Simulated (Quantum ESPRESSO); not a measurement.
## CaS (Oldhamite): heat capacity C_V against temperature, fitted and tested on a withheld row

The database entry behind the starting cell differs from later determinations by our own check (0.1 to 0.3 % short, probably kX units), so it need not match the best structure at ambient conditions.

System: CaS (Oldhamite), 1 Ca and 1 S in the cell, space group Fm-3m. Cell as run: a = 3.933, b = 3.933, c = 3.933 Å, angles 60.0, 60.0, 60.0°, 2 atoms. From the study “CaS (Oldhamite): how dense a q mesh”.

Method: DFT LDA, scalar-relativistic, plane waves, PseudoDojo stringent norm-conserving pseudopotentials (Quantum ESPRESSO 7.5). Settings shared by all rows: cutoff 72 Ry, 8×8×8 k-mesh, fixed occupations, 4×4×4 q-mesh, acoustic sum rule “simple”, DOS mesh 14×14×14. The two densest meshes still part, so the bands between solved points are not converged. Each mesh is exact only on its own points: even meshes hold the zone-boundary points at one half, odd ones interpolate them. These are harmonic frequencies at zero temperature: anharmonic shifts and linewidths and thermal expansion are left out.

Harmonic thermodynamic functions per atom, summed over the density of states scaled to three modes an atom; melting is ignored.

Results; the value marked ? is withheld:

```tsv
temperature (K)	heat capacity C_V (J/mol-atom/K)
0	0.00
50	3.60
100	12.68
200	20.59
300	22.86
400	?
500	24.16
600	24.40
700	24.54
800	24.63
900	24.70
1000	24.74
```

**Question.** What heat capacity C_V should the row at temperature = 400 K hold? Fit a suitable law to the other rows.

**Law.** At high temperature the harmonic heat capacity approaches 3R as C_V = 3R (1 − Θ²/20T² + b/T⁴), a parabola in 1/T², with Θ the second-moment Debye temperature. Only rows above 0.85 × 3R are used. In symbols, C_V = c0 + c1 w + c2 w², w = 10⁴/T², with heat capacity C_V in J/mol-atom/K.

**Fit.** Least squares on 7 rows gives c0 = 24.9402, c1 = -19.8492 and c2 = 10.1422.

```tsv
temperature (K)	w	computed	fit	computed − fit
300	0.11111	22.86	22.860	0.000
500	0.04	24.16	24.162	-0.002
600	0.027778	24.40	24.397	0.003
700	0.020408	24.54	24.539	0.001
800	0.015625	24.63	24.633	-0.003
900	0.012346	24.70	24.697	0.003
1000	0.01	24.74	24.743	-0.003
```

The intercept, 24.94, stands against 3R = 24.94 J/(mol K). From the linear term, Θ = √(−20 × 10⁴ c1 / c0) = 399 K.

**Prediction.** At temperature = 400 K, w = 0.0625, so the law predicts 23.739 J/mol-atom/K. The computed value is 23.74 J/mol-atom/K, within one unit of its last digit of the prediction. The row lies between fitted rows, so this is an interpolation. The miss is of the size of the rounding of the printed values.

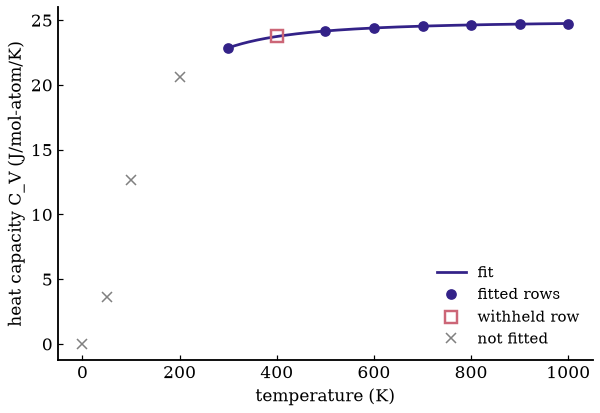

The rows, the fitted law and the withheld row.

Measured cost of this study's runs, whether or not they are used above (LDA, CaS, 2 atoms, k-mesh 8×8×8, cutoff 72 Ry), on shared hosts:

| program | run | q-mesh | hardware | wall time |
| --- | --- | --- | --- | --- |
| Quantum ESPRESSO's pw.x | SCF | – | 4 MPI ranks of Arm Neoverse V2 | 7.9 s |
| Quantum ESPRESSO's ph.x | phonons by linear response | 4×4×4 | 4 MPI ranks of Arm Neoverse V2 | 46 min |
| Quantum ESPRESSO's matdyn.x | phonon density of states | 4×4×4 | 1 thread of Arm Neoverse V2 | 2.4 s |

Each time is that of one step. Some steps read the files of earlier runs, which need not all be listed here.

[Host names and launcher messages were left out of these logs when they were recorded.]

[Logs are printed without paths, hosts, clocks, repeated set-up lines and the standing remarks that a program may print on its own settings, such as how far it seeks lower states.]

[Hosts, paths, dates, database ids (printed as entryN), source tags and the programs' standing remarks are cut or masked in the printed files.]
